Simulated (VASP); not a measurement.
# ZnO: density of states

ZnO, hexagonal, space group P6₃mc (No. 186), a = 3.287 Å and c = 5.306 Å. Computed with PBE in VASP (a plane-wave cutoff of 520 eV and 16 × 16 × 9 k-points). The cell was relaxed with PBE. Zero is the top of the valence band.

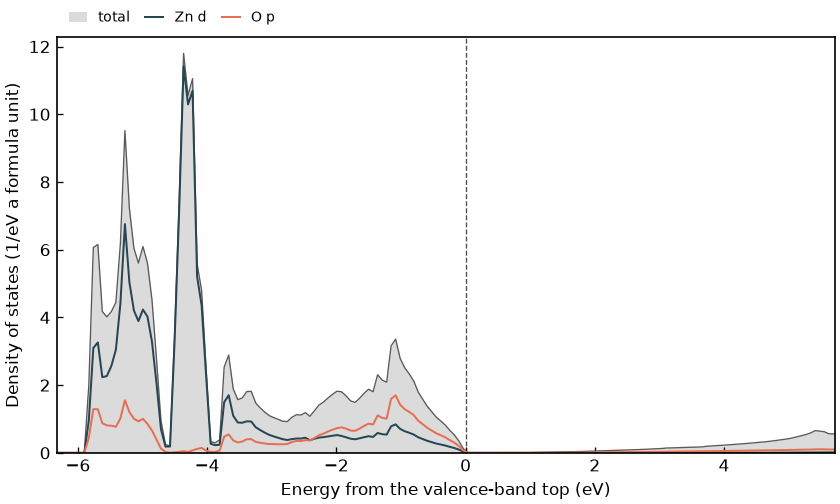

Between 0 and 0.72 eV the mesh has no states: that is the gap. From about −5.8 eV up to zero the filled states follow one another without a break and hold 16 electrons a formula unit; taken together they are mostly Zn d (about 60 %), then O p (20 %). The uppermost eV alone is mostly O p (about 55 %), then Zn d (25 %). The run's other 2 electrons a formula unit lie deeper. Gaps from PBE tend to fall short of measured ones. Just above the gap the states are so sparse that the curve seems empty up to about 2.3 eV. Shares are parts of the total, and like the curves by orbital they count only what lies inside spheres round the atoms.

Measured cost: 78 s on 2 MPI ranks of AMD EPYC 9R45 (Zen 5), shared host (VASP, SCF and DOS, PBE, ZnO, 4 atoms, k-mesh 16×16×9, cutoff 520 eV).
